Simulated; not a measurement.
# SnO2 (P4_2/mnm): V_O (site 2), q = +1, part 2 of 2

Wanted: the geometry of V_O (site 2) at charge +1 in SnO2 (P4_2/mnm), and the states that it brings. We take a cell of 54 host atoms with 1 O taken out.

Plane-wave PAW DFT, r2SCAN; relaxation and single points of a defect supercell at fixed charge in a uniform background.

So far: The structure; Relaxation, r2SCAN.

## 2. Relaxation, r2SCAN (continued)

Level of this step: plane-wave PAW DFT, r2SCAN; relaxation of all atoms of a defect supercell at fixed charge in a uniform background; PAW set soft_1.

Relaxation path:

```
step  energy less that of the first step (eV)  largest force component (eV/Å)
   1                                   0.0000                          1.8301
   2                                  -1.2287                          0.9974
   3                                  -1.4561                          0.0470
   4                                  -1.4561                          0.0462
   5                                  -1.4574                          0.0298
   6                                  -1.4573                          0.0295
   7                                  -1.4578                          0.0162
```

Relaxation step 6 was tried and not accepted.

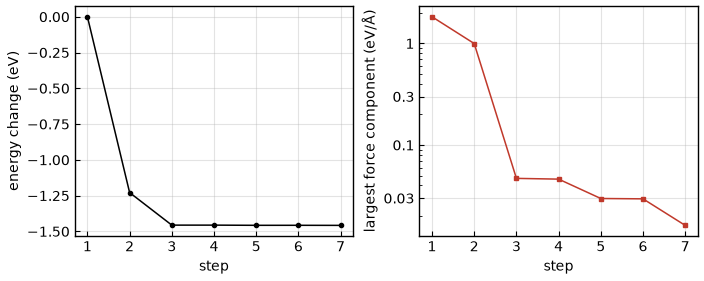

Energy and largest force along the relaxation.

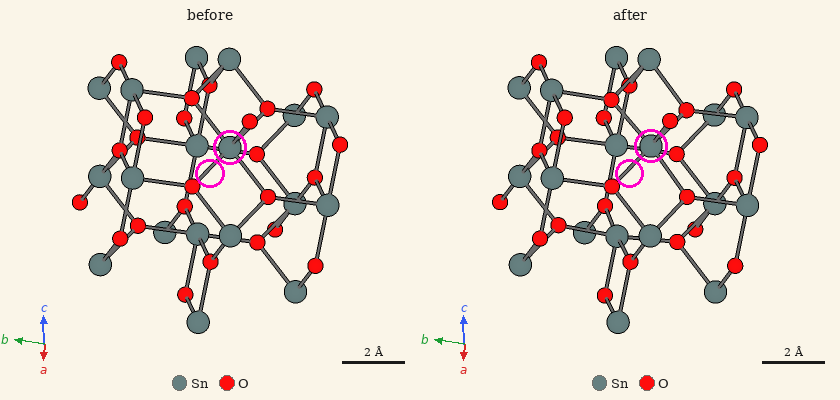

Before and after: the atoms that start within 5 Å of the centre. Sn41, which moves most, is ringed if it is among them. A ring with no atom in it marks the empty centre.

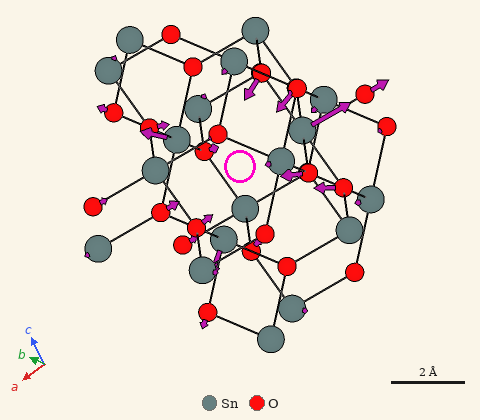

Displacements in the relaxation from the typed sites near the centre, exaggerated, the mean shift taken out; the longest in the cell stands for 0.13 Å. A ring marks the centre wherever it is empty.

The atoms that moved most (Å, from the sites as typed, ahead of the random displacement, the mean shift of all atoms taken out):

```
atom      dx      dy      dz  length
Sn41  -0.089  -0.089  -0.001   0.126
Sn39   0.042   0.043   0.053   0.080
Sn21   0.039   0.038  -0.051   0.075
 O47   0.052   0.035  -0.029   0.069
 O29   0.051   0.035   0.028   0.068
 O44   0.031   0.049  -0.028   0.065
 O26   0.029   0.046   0.027   0.061
 O51  -0.042  -0.040   0.000   0.058
```

The largest force component ends at 0.0162 eV/Å, within the tolerance of 0.02 eV/Å. The energy fell by 1.46 eV, counted from the randomly displaced start.

The atoms nearest to the centre after the run:

```
atom  distance (Å)
Sn39         2.141
Sn21         2.142
Sn41         2.185
 O53         2.570
 O47         2.848
 O29         2.853
 O44         2.855
 O26         2.863
 O45         2.885
 O27         2.888
 O48         2.893
 O30         2.899
```

## 3. Single point on the relaxed structure

The relaxed structure is kept and the sampling changed to a 2×2×2 shifted mesh. This run also reports how far each state near the gap is spread, and the spin density at the nuclei.

The sampling is now a 2×2×2 shifted mesh.

The input, qp1_M1.point/input.yaml:

```yaml
crystal:
  checkpoint: "../qp1_M1.relax.run"
  host: checkpoint
total_charge: 1
basis:
  ecutwfc: 500
  xc_grid: 2
hamiltonian:
  xc: r2scan
  pseudopotentials: { kind: paw, paw: { folder: soft_1 } }
kpoints:
  mp_grid: { grid: [2, 2, 2], shift: [0.5, 0.5, 0.5] }
magnetization:
  spin_polarized: true
  initial_magnetization: 1
  spin_locking: { lock_magnetization: hard }
scf:
  occupations: { method: fermi_dirac, width: 0.01 }
  max_iter: 60
output:
  forces: true
  eigenvalues: true
  charged_corrections:
    epsilon: [4.6, 4.6, 4.91]
    static_epsilon: [13.48, 13.48, 10.42]
    defect_position: [0.537295, 0.768648, 0.666667]
  eigenstates: { localisation: true }
  populations: true
  efg: {}
checkpoint:
  read: "../qp1_M1.relax.run"
  write: "../qp1_M1.point.run"
  compress: false
  write_wavefunctions: false
  write_every: 100000
```

Command:

```sh
dft run input.yaml --threads 4 --pin off --max-ram 15073MiB --backend cpu --events-out ev --progress --plain --runs-dir out
```

Numbers of over 12 decimals in the logs are rounded to 6 here.

The log of the run:

```text
[...]
crystal.checkpoint: the structure is that of <dir>, a `relax` run, at its step 7: its result, under r2scan at a charge of 1 e; 53 atoms read, 0 with a starting moment; crystal.structure_sha256 for this input is
Sn: output.efg is read without spin–orbit coupling, which moves field gradients at and beside such atoms by some per cent and up to a factor of two; PAW files take it under magnetization.noncollinear and magnetization.spin_orbit
[...]
Crystal: 53 atoms, lattice volume = 652.061 Å³
Basis set: ecut = 500 eV, 16551 PW (Γ), exchange–correlation on 160×100×144 points (8 copies of the dense FFT grid, shifted against one another)
Bands: 284, of which v1, the nominal top of the filled ones, is band 231 counted from 1 (230 counted from 0)
Symmetry: 1 space group operations
[...]
k-points: 4 of 8 (time reversal used)
[...]
Stability of the state it starts from, as read at its close in the collinear treatment: not read, because the mixer in use, unlike msr1, does not test its closes by its own steps (another_mixer); its run was given moments
Starting moments: Σ|m| = 1 μB on 53 of 53 sites; this step starts from the density that it was given
[...]
SCF iter   8: F=-128613.083146 eV  HF=-128613.083146 eV  |F-HF|=1.93e-8  |Δ(HF+E_count)|=   4.32e-8  Δρ=2.00e-6 (↑1.98e-6 ↓2.00e-6)  dr2=5.75e-8  dr2_τ=5.04e-10  dr2_m=3.05e-10  M=1.000 μB ∫|m|=1.088 μB  ethr=2.17e-11  ⟨swp⟩=6.8  Hψ=7562  notcnv=0
SCF 1 converged in 8 iterations: F = -128613.083146 eV  dr2 = 5.75e-8
[...]
this state was not tested for a lower state beside it, because the mixer in use, unlike msr1, does not test its closes by its own steps (another_mixer; see scf.mixing.algorithm and scf.lower_state_search)
SCF converged after 8 iterations
Magnetization: 1.0000 μB (231.0000 up, 230.0000 down)
Absolute magnetization: 1.0966 μB (∫|ρ↑−ρ↓|, with the PAW one-centre terms)
[...]
Per-site moments (μB) at R_I (Å): [(0.000632693, 0.848187), (0.000505953, 0.849352), (0.00156286, 0.847430), [... 50 left out ...]
Free energy (F): -128613.083146 eV
[...]
Internal energy: -128613.083146 eV  (E = F + TS)
E sigma→0 (E₀):  -128613.083146 eV
Fermi energy:    10.587563 (↑ 11.167689, ↓ 9.770750) eV
[...]
--- Forces (eV/Å), atoms counted from 1 ---
  atom   1  Sn     0.00761266     0.00385931    -0.00233782
  atom   2  Sn    -0.00764572    -0.00956798    -0.00228321
  [... 18 atoms left out ...]
  atom  21  Sn     0.02771308     0.03724871    -0.07143321
  [... 4 atoms left out ...]
  atom  26  O      0.01166858     0.01953641     0.01527030
  atom  27  O      0.01900331    -0.01160418     0.02020526
  [... 1 atom left out ...]
  atom  29  O      0.01534599    -0.00383914     0.00608099
  [... 9 atoms left out ...]
  atom  39  Sn     0.02026132     0.01671895     0.06705279
  [... 1 atom left out ...]
  atom  41  Sn    -0.04973947    -0.04722915     0.00905256
  [... 2 atoms left out ...]
  atom  44  O      0.00910306     0.00908837    -0.01434126
  atom  45  O      0.02439394    -0.02411046    -0.01676435
  [... 1 atom left out ...]
  atom  47  O      0.00757267     0.00857254    -0.01162029
  [... 5 atoms left out ...]
  atom  53  O     -0.03647270    -0.03187687    -0.00625312
  max |Σ_I F_I| component: 2.01e-3 eV/Å
--- PAW observables at the nuclei: V_zz in 10²¹ V/m², potentials from the cell's mean, atoms counted from 1 ---
  [... 40 lines on atoms farther from the defect left out ...]
  atom  21  Sn V_zz =   +10.394411   η = 0.1861   by run symmetry: allowed
            electrostatic potential = -8174.634113 V   contact ρ = 1310775.391927 e/Å³   contact ρ_s (e/Å³): all electrons +10.435084, valence +10.147930
  [... 8 lines on atoms farther from the defect left out ...]
  atom  26  O  V_zz =   -10.173888   η = 0.2478   by run symmetry: allowed
[...]
atom  27  O  V_zz =   -10.682666   η = 0.2993   by run symmetry: allowed
[...]
atom  29  O  V_zz =   -10.167325   η = 0.2515   by run symmetry: allowed
[...]
atom  39  Sn V_zz =   +10.482653   η = 0.2048   by run symmetry: allowed
[...]
atom  41  Sn V_zz =    -8.662583   η = 0.8073   by run symmetry: allowed
[...]
atom  44  O  V_zz =   -10.173822   η = 0.2495   by run symmetry: allowed
[...]
atom  45  O  V_zz =   -10.680398   η = 0.2997   by run symmetry: allowed
[...]
atom  47  O  V_zz =   -10.168231   η = 0.2498   by run symmetry: allowed
[...]
atom  53  O  V_zz =   -12.213330   η = 0.0866   by run symmetry: allowed
[...]
F Makov-Payne    = n/a  (the rows are of the electrons' constant alone; dft place-levels tells what screens the charge)
[...]
--- Band table (eV; the first three rows and the last of 8) ---
[...]
[... further k-points left out ...]
--- Löwdin populations: 53 sites ---
  site symbol       q [e]    m [muB]
     0     Sn     12.1332     0.0020
     1     Sn     12.1303     0.0016
  [... 18 atoms left out ...]
    20     Sn     12.3034     0.1823
  [... 4 atoms left out ...]
    25      O      6.8429     0.0244
    26      O      6.8475     0.0330
  [... 1 atom left out ...]
    28      O      6.8428     0.0243
  [... 9 atoms left out ...]
    38     Sn     12.2997     0.1775
  [... 1 atom left out ...]
    40     Sn     12.2560     0.1107
  [... 2 atoms left out ...]
    43      O      6.8429     0.0243
    44      O      6.8476     0.0324
  [... 1 atom left out ...]
    46      O      6.8428     0.0242
  [... 5 atoms left out ...]
    52      O      6.8286     0.0802
  spilling = 0.005000 (of n_electrons = 461.000000)
```

Wall time 2.5 min (4 threads of Arm Neoverse V2, shared host); peak memory 4.9 GiB; 9.8 min of CPU time.

Under r2SCAN at a 2×2×2 shifted mesh the largest force component on this structure is 0.07 eV/Å.

States next to the filling edge at the first k-point, on the run's own zero (eigenstates.tsv). The participation number counts the atoms that a state is spread over, of 53; bands count from 0.

```
spin  band  energy (eV)  occupation  participation  largest share on  share
down   224        8.107        1.00           26.3               O16   0.07
down   225        8.178        1.00           26.4               O35   0.06
down   226        8.218        1.00           18.7               O52   0.16
down   227        8.295        1.00           24.9               O25   0.07
down   228        8.376        1.00           27.2                O9   0.07
down   229        8.522        1.00           31.1                O7   0.05
down   230       11.108        0.00           15.7              Sn21   0.14
down   231       12.259        0.00           36.7              Sn41   0.09
down   232       12.841        0.00           21.9              Sn21   0.14
down   233       13.422        0.00           19.1              Sn39   0.16
down   234       13.601        0.00           42.0              Sn21   0.05
  up   225        8.164        1.00           26.0               O13   0.06
  up   226        8.195        1.00           18.3               O52   0.16
  up   227        8.281        1.00           23.8               O25   0.07
  up   228        8.360        1.00           26.1                O9   0.07
  up   229        8.508        1.00           30.2                O7   0.06
  up   230       10.242        1.00           12.7              Sn21   0.15
  up   231       12.134        0.00           34.1              Sn41   0.10
  up   232       12.581        0.00           16.3              Sn21   0.18
  up   233       13.165        0.00           21.1              Sn39   0.15
  up   234       13.479        0.00           40.7              Sn41   0.07
  up   235       13.933        0.00           38.8              Sn40   0.07
```

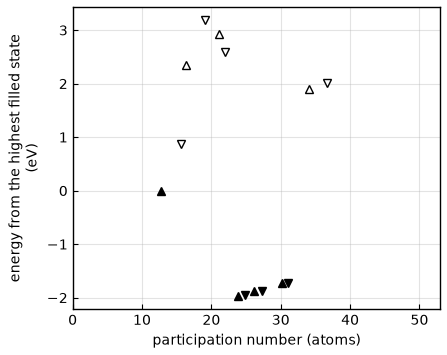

States next to the filling edge at the first k-point: energy against spread. Filled marks are occupied, open marks empty; triangles up and down are the spins.

Under r2SCAN at the first k-point of a 2×2×2 shifted mesh, the highest filled state is spin up, spread over 13 of 53 atoms, and the lowest empty one, 0.87 eV above it, is spin down, spread over 16 of 53 atoms.

Löwdin populations of the atoms near the centre, and their excess over far atoms of the same element, which can also hold differences between inequivalent host sites (the log counts sites from 0):

```
atom  distance from the centre (Å)  electrons  excess
Sn39                          2.14     12.300   0.166
Sn21                          2.14     12.303   0.170
Sn41                          2.18     12.256   0.123
 O53                          2.57      6.829  -0.027
 O47                          2.85      6.843  -0.013
 O29                          2.85      6.843  -0.013
 O44                          2.85      6.843  -0.012
 O26                          2.86      6.843  -0.012
```

The largest moments in the atoms' spheres: O53 0.07, O30 0.03, O27 0.03, O48 0.03, O45 0.03, Sn21 0.02 μB.

Isotropic hyperfine couplings from the contact spin densities (Fermi contact term with core polarisation, no dipolar part), the largest:

```
atom  isotope  distance from the centre (Å)  contact spin density (e/Å³)  A (MHz)
Sn21    119Sn                          2.14                         10.4  -2591.9
Sn39    119Sn                          2.14                         10.1  -2505.9
Sn41    119Sn                          2.18                         4.56  -1131.9
Sn40    119Sn                          4.68                         1.91   -475.3
Sn24    119Sn                          4.83                         1.62   -401.3
 Sn6    119Sn                          4.82                         1.59   -396.1
 Sn3    119Sn                          4.97                        0.842   -209.1
Sn42    119Sn                          3.60                        0.673   -167.1
 Sn5    119Sn                          3.80                        0.641   -159.1
Sn23    119Sn                          3.81                        0.639   -158.8
```

From the caveats of place-levels on the r2SCAN run of this state at a 2×2×2 shifted mesh, each cut to its opening words:

- charge +1 (1 μB): it parts from the run at its places by a charge that spreads by about 1.2 Å along one vector (1.1 Å or more is wide), by its potential at epsilon [4.6, 4.6, [...]
- charge +1 (1 μB): its displacements don't fall off away from the defect: farther atoms stand 0.022 Å off the host's places
- charge +1 (1 μB): flagged: stability check not made

## 4. Outcome

```json
{
  "charge": "+1",
  "total moment": "1.00 μB, locked in the input",
  "energy gained in the first finished relaxation of this state as set up": "1.46 eV, from the randomly displaced start",
  "largest displacement from the ideal sites": "0.13 Å",
  "atoms nearest to the centre": "Sn 2.14, Sn 2.14, Sn 2.18, O 2.57, O 2.85, O 2.85, O 2.85, O 2.86, O 2.89, O 2.89, O 2.89, O 2.90 Å",
  "correction by place-levels, image charge and alignment (r2SCAN)": "0.08 eV",
  "highest filled state at the first k-point": "spin up, spread over 13 of 53 atoms",
  "lowest empty state at the first k-point": "0.87 eV above it, spin down, spread over 16 of 53 atoms",
  "largest contact hyperfine coupling": "-2592 MHz (119Sn, Sn21)"
}
```

What this shows: At charge +1 the cell relaxes by 1.46 eV from its start (a figure that depends in part on that start) in its first finished relaxation; after the last one (r2SCAN) atoms stand up to 0.13 Å from the ideal sites; at the first k-point the highest filled state is spread over 13 of 53 atoms and the lowest empty one lies 0.87 eV above it. place-levels (r2SCAN) holds charge +1 at 1 μB, and puts (+2/+1) at 1.44 eV and (+1/0) at 1.54 eV above the valence top, with a gap of 1.80 eV. The energy fell by 1.458 eV from the randomly displaced start; against the sites as typed, Sn41 ends farthest off, by 0.13 Å, once the mean shift is taken out. Against a neutral run at the same places, place-levels reads the difference in charge as wide (1.24 Å where it is widest against the cell, wide from 1.11 Å); the carrier so read can be that of either run. What this leaves open: the images are only 6.7 Å apart; r2SCAN makes the gap too small and tends to spread out bound carriers; spin–orbit coupling, which can matter with heavy atoms, is left out.

[Logs are printed without paths, hosts, clocks, repeated set-up lines and the standing remarks that a program may print on its own settings, such as how far it seeks lower states.]

[Hosts, paths, dates, database ids (printed as entryN), source tags and the programs' standing remarks are cut or masked in the printed files.]

[A defect's name tells the site on which it was built; relaxed atoms can leave that site.]

[For some hosts the program warned that the k-mesh of the response run may be too coarse for force constants and the static dielectric constant; such warnings are not shown here.]
